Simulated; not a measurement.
**BPO4: a jump into a vacancy on the B sites**

This session takes BPO4 and sets out to relax the cell and find the energy that an atom of B needs to jump into a neighbouring vacancy.

Method: DFT PBE, scalar-relativistic, plane waves, PAW.

### 1 The structure to begin with

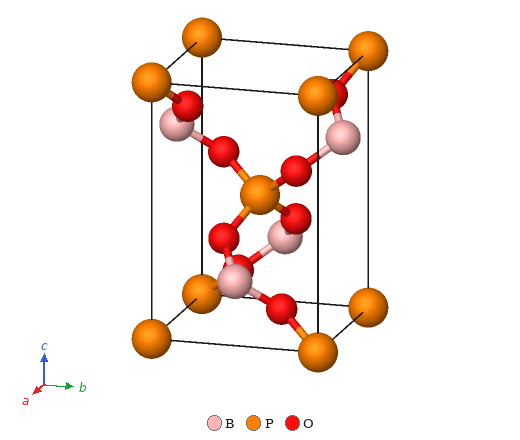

The starting structure, seen slightly off an axis (boron pink, phosphorus orange, oxygen red). Atoms on the faces are drawn again on the opposite ones. The cell drawn here is the conventional one.

Structure file:

```cif
data_structure
_symmetry_space_group_name_H-M 'I-4'
_symmetry_Int_Tables_number 82
_cell_length_a 4.3320
_cell_length_b 4.3320
_cell_length_c 6.6400
_cell_angle_alpha 90.000
_cell_angle_beta 90.000
_cell_angle_gamma 90.000
_cell_volume 124.61
loop_
_atom_site_label
_atom_site_type_symbol
_atom_site_symmetry_multiplicity
_atom_site_Wyckoff_symbol
_atom_site_fract_x
_atom_site_fract_y
_atom_site_fract_z
_atom_site_occupancy
B1 B 2 c 0.00000 0.50000 0.25000 1
P1 P 2 a 0.00000 0.00000 0.00000 1
O1 O 8 g 0.13800 0.26000 0.13100 1
```

Source of the structure: the Crystallography Open Database.

### 2 A first look at the start

input.yaml reads:

```yaml
crystal:
  lattice:
    - [-2.166, 2.166, 3.32]
    - [2.166, -2.166, 3.32]
    - [2.166, 2.166, -3.32]
  atoms:
    - { symbol: B, position: [0.75, 0.25, 0.5] }
    - { symbol: P, position: [0.0, 0.0, 0.0] }
    - { symbol: O, position: [0.391, 0.269, 0.398] }
    - { symbol: O, position: [0.731, 0.129, 0.122] }
    - { symbol: O, position: [0.871, 0.993, 0.602] }
    - { symbol: O, position: [0.007, 0.609, 0.878] }
basis:
  ecutwfc: 420
kpoints:
  mp_grid: { grid: [6, 6, 6] }
hamiltonian:
  xc: pbe
scf:
  occupations: { method: gaussian, width: 0.1 }
output:
  forces: true
  stress: true
  eigenvalues: true
```

The run is started by

```console
$ dft run input.yaml --threads 4 --pin off --max-ram 9216MiB --backend cpu --events-out ev --progress --plain --runs-dir out
```

The program printed:

```text
Warning: RAYON_NUM_THREADS=4 ignored (pool sized by the plan → 4); use --threads N
Engine: dft, x86_64-unknown-linux-gnu
Pseudopotentials: kind: paw
Pseudopotential: B, paw, valence charge 3, recommended cutoff 420 eV (normal), B.paw
Pseudopotential: P, paw, valence charge 5, recommended cutoff 420 eV (normal), P.paw
Pseudopotential: O, paw, valence charge 6, recommended cutoff 420 eV (normal), O.paw
Functional definition: PBE
  parameter kappa = 0.804
  parameter beta = 0.06672455060314922
  exchange = pbe_x(kappa = kappa, mu = beta*pi^2/3)
  correlation = pbe_c(beta = beta)
Crystal: 6 atoms, lattice volume = 62.304 Å³
Basis set: ecut = 420 eV, 1227 PW (Γ), exchange–correlation on 64×64×64 points (8 copies of the dense FFT grid, shifted against one another)
Bands: 22, of which v1, the nominal top of the filled ones, is band 16 counted from 1 (15 counted from 0)
Symmetry: 4 space group operations
Space group: I-4 (ITA 82), of the structure as read, at distance tolerance 4.0e-5 Å
k-points: 36 of 216 (time reversal used)
Non-local potential: B, projectors of the file, l = 0: 2, l = 1: 2, l = 2: 1
Non-local potential: P, projectors of the file, l = 0: 2, l = 1: 2, l = 2: 2
Non-local potential: O, projectors of the file, l = 0: 2, l = 1: 2, l = 2: 1
PAW form: soft (Blöchl's): semilocal exchange-correlation on the pseudo side does not see the compensation charge
PAW one-centre angular grid: B, 110 points (default); XC on 64 Gauss nodes
PAW one-centre angular grid: P, 110 points (default); XC on 64 Gauss nodes
PAW one-centre angular grid: O, 110 points (default); XC on 64 Gauss nodes
Initial density: superposition of atomic densities (neutral atoms: chi_scale 0, normalization atom), corrected by the library's trained network
Initial wavefunctions: pseudopotential atomic-orbital guess
Functional: x = pbe(κ = 0.804, μ = 0.2195149727645171), c = pbe(β = 0.06672455060314922)
SCF iter   1: F=—  HF=-3185.024609 eV  |F-HF|=—  |Δ(HF+E_count)|=         —  Δρ=1.73e-3  dr2=5.82e-4  ethr=1.77e-3  ⟨swp⟩=6.6  Hψ=4895  notcnv=0
preconditioner: auto → none  [insulator: Δε(μ)=7.491 eV  Ē_g=18.164 eV  σ=0.100 eV  W_gap=1.00  n_scr=14 (ndim 8)  ℏωp=26.6 eV  f_vac=0.129  D(μ)=0.00/eV (n_scr^D=0)  ε∞_Penn≈3.1]
SCF iter   2: F=—  HF=-3185.027702 eV  |F-HF|=—  |Δ(HF+E_count)|=   3.09e-3  Δρ=1.24e-3  dr2=6.33e-4  ethr=1.82e-6  ⟨swp⟩=3.0  Hψ=1936  notcnv=0
SCF iter   3: F=—  HF=-3185.027777 eV  |F-HF|=—  |Δ(HF+E_count)|=   7.54e-5  Δρ=7.37e-4  dr2=9.40e-5  ethr=1.82e-6  ⟨swp⟩=2.7  Hψ=1210  notcnv=0
SCF iter   4: F=—  HF=-3185.028076 eV  |F-HF|=—  |Δ(HF+E_count)|=   2.98e-4  Δρ=2.32e-4  dr2=3.78e-5  ethr=2.94e-7  ⟨swp⟩=2.1  Hψ=1322  notcnv=0
automatic band count: iteration 4 solves 21 bands in place of 22: the levels show a gap, and the empty bands left out lie too high to hold charge; the band table lists the bands solved (type scf.n_extra_bands for more)
SCF iter   5: F=—  HF=-3185.028066 eV  |F-HF|=—  |Δ(HF+E_count)|=   9.41e-6  Δρ=1.35e-4  dr2=1.05e-5  ethr=1.18e-7  ⟨swp⟩=2.7  Hψ=1199  notcnv=0
SCF iter   6: F=—  HF=-3185.028063 eV  |F-HF|=—  |Δ(HF+E_count)|=   2.86e-6  Δρ=5.91e-5  dr2=2.22e-6  ethr=3.30e-8  ⟨swp⟩=2.6  Hψ=1208  notcnv=0
SCF iter   7: F=-3185.028063 eV  HF=-3185.028063 eV  |F-HF|=3.62e-8  |Δ(HF+E_count)|=   7.91e-7  Δρ=1.05e-5  dr2=5.09e-8  ethr=3.13e-10  ⟨swp⟩=8.7  Hψ=4406  notcnv=0
SCF 1 converged in 7 iterations: F = -3185.028063 eV  dr2 = 5.09e-8
SCF converged after 7 iterations
Free energy (F): -3185.028063 eV
Harris-Foulkes:  -3185.028063 eV  (|F-HF|=3.62e-8)
Internal energy: -3185.028063 eV  (E = F + TS)
E sigma→0 (E₀):  -3185.028063 eV
Fermi energy:    6.799262 eV
--- Per-component energies (eV) ---
  E_band       = -138.988804
  E_kinetic    = 843.224712
  E_local      = -1989.321623  (includes V_loc(G=0)·N_el)
  E_nonlocal   = 234.485255
  E_hartree    = 704.632159
  E_xc         = -391.238764
  E_vxc        = -478.864768  (∫ρ·V_xc dr)
  E_paw        = -1284.109490  (= ΣΔE_a)
  E_vpaw       = -157.785488  (= ΣTr[D̂ρ^β])
  E_aug_tail   = 0.010216  (compensation charges beyond the density's cutoff)
  E_ewald      = -1302.710527
  E_smearing   = -0.000000  (= −TS)
  E_closure    = -0.000000  (closes the sum)
  Σ components = -3185.028063   (vs F -3185.028063, Δ=0.00e0)
--- Forces (eV/Å), atoms counted from 1 ---
  atom   1  B     -0.00000000     0.00000000     0.00000000
  atom   2  P      0.00000000    -0.00000000     0.00000000
  atom   3  O      0.48874020    -0.80279221    -0.94549774
  atom   4  O     -0.80279221    -0.48874020     0.94549774
  atom   5  O     -0.48874020     0.80279221    -0.94549774
  atom   6  O      0.80279221     0.48874020     0.94549774
  max |Σ_I F_I| component: 2.22e-16 eV/Å
--- Stress (GPa, compression-positive) ---
        8.493673       0.000021       0.000000
       -0.000021       8.493673       0.000000
        0.000000       0.000000       7.616049
  P = ⅓ Tr σ = 8.2011 GPa (82.011 kbar)
--- Band table (eV; the first three rows and the last of 36) ---
  k-point 0: bands = ["-18.1769", "-14.8044", "-14.8044", "-14.6046", "-7.9449", "-4.1281", "-4.1281", "-3.4324", "-0.2877", "0.7452", "1.3987", "1.8289", "1.8289", "2.0048", "2.8303", "2.8303", "10.5457", "11.5574", "13.6044", "13.6044", "14.9912"]
  k-point 1: bands = ["-18.0080", "-15.1082", "-14.8330", "-14.6534", "-7.5983", "-4.3942", "-3.8969", "-3.1841", "-0.4524", "0.9028", "1.2170", "1.5540", "1.7685", "1.9311", "2.8369", "2.8698", "11.2053", "11.9058", "13.2709", "13.6364", "14.9500"]
  k-point 2: bands = ["-17.5407", "-15.8066", "-14.8801", "-14.7686", "-6.7663", "-4.9337", "-3.3688", "-2.8357", "-0.6826", "0.4207", "0.8954", "1.0686", "1.8028", "2.3810", "2.7945", "2.9516", "12.2699", "12.5345", "12.7998", "13.9720", "15.0585"]
  k-point 35: bands = ["-17.0657", "-16.3945", "-14.9130", "-14.9130", "-5.3723", "-5.0482", "-3.1543", "-3.1543", "0.0494", "0.2703", "0.6792", "0.6792", "0.9675", "0.9965", "3.0519", "3.0519", "12.6181", "12.6181", "13.0773", "13.1226", "15.7047"]
```

Wall time 4.9 s (4 threads of AMD EPYC, shared host); peak memory 0.43 GiB.

From the probe: pressure 8.2 GPa, largest force 1.33 eV/Å, gap on this mesh 7.49 eV. Stress or forces are large, so a loose relaxation on a coarse mesh comes first.

(Part 1 of 4 ends here.)
